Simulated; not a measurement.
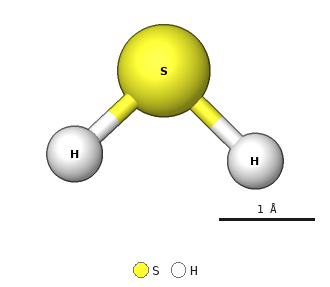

Figure 1. The input geometry (ball-and-stick view, seen at a tilt). Bond lengths as drawn: H–S 1.34 to 1.35 Å.

**Geometry relaxation of H2S**

H2S, computed with RKS PBE0-D4/def2-TZVP.

Figures and captions count atoms from 1; the log counts them from 0 in places.

**The input**
```yaml
crystal:
  periodic: [false, false, false]
  atoms:
    - {symbol: S, position_ang: [1.292426, 1.583117, -1.197824]}
    - {symbol: H, position_ang: [0.221678, 1.220484, -1.943186]}
    - {symbol: H, position_ang: [2.051531, 0.603528, -1.711919]}
basis:
  gaussian: {orbitals: def2-TZVP}
hamiltonian: {xc: pbe0, dispersion: d4}
relax: {f_tol: 0.005, max_steps: 200}
```

Launched with:
```bash
dft run in.yaml --threads 8 --pin off --events-out ev --progress --plain --max-ram 19148MiB
```

**The program's output**
```
Functional definition: PBE0
  name "PBE0"
  cite "Adamo & Barone, J. Chem. Phys. 110, 6158 (1999) doi:10.1063/1.478522"
  cite "Perdew, Burke & Ernzerhof, Phys. Rev. Lett. 77, 3865 (1996) doi:10.1103/PhysRevLett.77.3865"
  parent pbe
  parameter a = 0.25
  parameter kappa = 0.804
  parameter beta = 0.06672455060314922
  exchange = (1 - a)*pbe_x(kappa = kappa, mu = beta*pi^2/3) + a*exact_x
  correlation = pbe_c(beta = beta)
359 factors; their error is unknown
mean field evaluation 1: about -10864.0302 eV, gradient 1.2e1 eV
mean field evaluation 2: about -10864.1790 eV, gradient 1.1e1 eV
mean field evaluation 4: about -10864.4244 eV, gradient 2.6e-1 eV
mean field evaluation 8: about -10864.4483 eV, gradient 1.5e-3 eV
mean field -10864.44832272 eV, -399.2611116724 hartree, gradient 2.8e-5 eV, S^2 0.000000; 0 other end points of the search recorded, 0 dependent functions left out
the calculation of the forces begins
reference -10864.44833927 eV, -399.2611122806 hartree; 9, 9 occupied and 40, 40 virtual orbitals, 359 factors
relax step   1: F+E_penalty+E_count = -10864.46051001 eV  Δ(F+E_penalty+E_count) = +0.000e0 eV  max|allowed force component| = 2.650e-1 eV/Å  Δτ_max = 0.0000 Å  (22 SCF iters, accepted)
these checks for a lower state are left out or cut short: starts, cluster_reference, orbital_swaps, neighbouring_geometries, increment
359 factors; their error is unknown
mean field evaluation 16: about -10864.4502 eV, gradient 8.4e-2 eV
mean field -10864.45016087 eV, -399.2611792232 hartree, gradient 2.4e-5 eV, S^2 0.000000; 0 other end points of the search recorded, 0 dependent functions left out
the calculation of the forces begins
reference -10864.45017741 eV, -399.2611798309 hartree; 9, 9 occupied and 40, 40 virtual orbitals, 359 factors
relax step   2: F+E_penalty+E_count = -10864.46234416 eV  Δ(F+E_penalty+E_count) = -1.834e-3 eV  max|allowed force component| = 9.771e-2 eV/Å  Δτ_max = 0.0056 Å  (25 SCF iters, accepted)
these checks for a lower state are left out or cut short: starts, cluster_reference, orbital_swaps, neighbouring_geometries, increment
359 factors; their error is unknown
mean field -10864.45046430 eV, -399.2611903739 hartree, gradient 2.5e-5 eV, S^2 0.000000; 0 other end points of the search recorded, 0 dependent functions left out
the calculation of the forces begins
reference -10864.45048082 eV, -399.2611909811 hartree; 9, 9 occupied and 40, 40 virtual orbitals, 359 factors
relax step   3: F+E_penalty+E_count = -10864.46264351 eV  Δ(F+E_penalty+E_count) = -2.993e-4 eV  max|allowed force component| = 3.372e-3 eV/Å  Δτ_max = 0.0024 Å  (26 SCF iters, accepted)
359 factors; their error is unknown
mean field evaluation 32: about -10864.0284 eV, gradient 1.2e1 eV
```

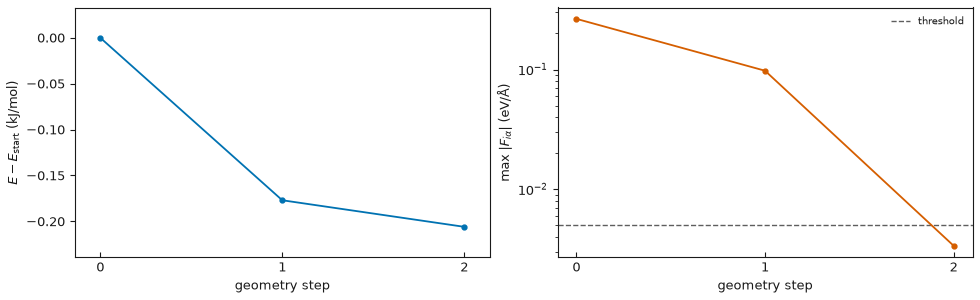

Figure 2. Progress of the relaxation, step by step (the first geometry is step 0 here and step 1 in the log). Over 2 geometry steps the energy falls by 0.21 kJ/mol. The largest force component goes from 0.27 to 0.0034 eV/Å. H2 moves most after the best rigid fit: 0.008 Å. Largest moves by element: H 0.008 Å, S 0.005 Å. Among the contacts that change: S1–H2 1.354 → 1.341 Å. (Atoms are counted from 1 in the order of the input.)

```
mean field -10864.45046430 eV, -399.2611903739 hartree, gradient 2.5e-5 eV, S^2 0.000000; 1 other end points of the search recorded, 0 dependent functions left out
the calculation of the forces begins
reference -10864.45048082 eV, -399.2611909811 hartree; 9, 9 occupied and 40, 40 virtual orbitals, 359 factors
Total energy: -10864.46266004 eV, -399.2616385590 hartree
Atom 0 at     1.287777     1.582361    -1.200370 Å, force     0.003372     0.001603     0.002736 eV/Å
Atom 1 at     0.228836     1.220886    -1.939908 Å, force    -0.001335    -0.002030    -0.002260 eV/Å
Atom 2 at     2.049022     0.603882    -1.712651 Å, force    -0.002036     0.000427    -0.000476 eV/Å
Dipole moment:    -0.038799    -0.174569    -0.163093 e Å
```

**Trajectory as extended XYZ (Å, eV, eV/Å), 3 frames, from step=1 to step=3**
```
3
Properties=species:S:1:pos:R:3:forces:R:3 step=1 energy=-10864.46051
S     1.2924    1.5831   -1.1978   -0.2559  -0.0879  -0.1792
H     0.2217    1.2205   -1.9432    0.2650   0.0841   0.1797
H     2.0515    0.6035   -1.7119   -0.0091   0.0038  -0.0005
3
Properties=species:S:1:pos:R:3:forces:R:3 step=2 energy=-10864.46234
S     1.2896    1.5831   -1.1990   -0.0977  -0.0394  -0.0733
H     0.2269    1.2202   -1.9412    0.0967   0.0362   0.0702
H     2.0491    0.6038   -1.7127    0.0010   0.0032   0.0031
3
Properties=species:S:1:pos:R:3:forces:R:3 step=3 energy=-10864.46264
S     1.2878    1.5824   -1.2004    0.0034   0.0016   0.0027
H     0.2288    1.2209   -1.9399   -0.0013  -0.0020  -0.0023
H     2.0490    0.6039   -1.7127   -0.0020   0.0004  -0.0005
```

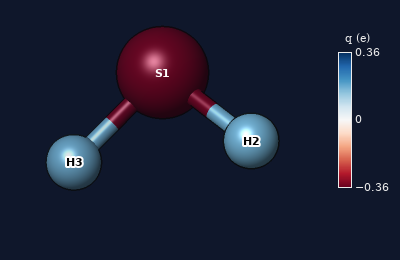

Figure 3. Mulliken charges, as the colour of each atom (ball-and-stick view, seen at an oblique angle; atoms are numbered from 1 in the order of the input; Mulliken charges depend strongly on the basis). By element: S −0.35 and H +0.17 e.

**Summary**

| quantity | value |
| --- | --- |
| outcome | converged |
| total energy | −10864.4627 eV |
| mean-field energy | −10864.4505 eV |
| dispersion energy | −0.0122 eV |
| SCF solution under orbital rotations | stable |
| largest force (length of the vector) at the end | 0.005 eV/Å |
| dipole moment | 1.16 D |
| hardware | 8 threads of Intel Xeon, 31 GiB of memory available, shared host |
| peak memory | 0.52 GiB |

Timing: the PBE0-D4/def2-TZVP relaxation behind this (3 atoms in its input) took 0.3 s on 8 threads of Intel Xeon 6975P-C. The machine was shared, so the time is rough. The program was a development build.
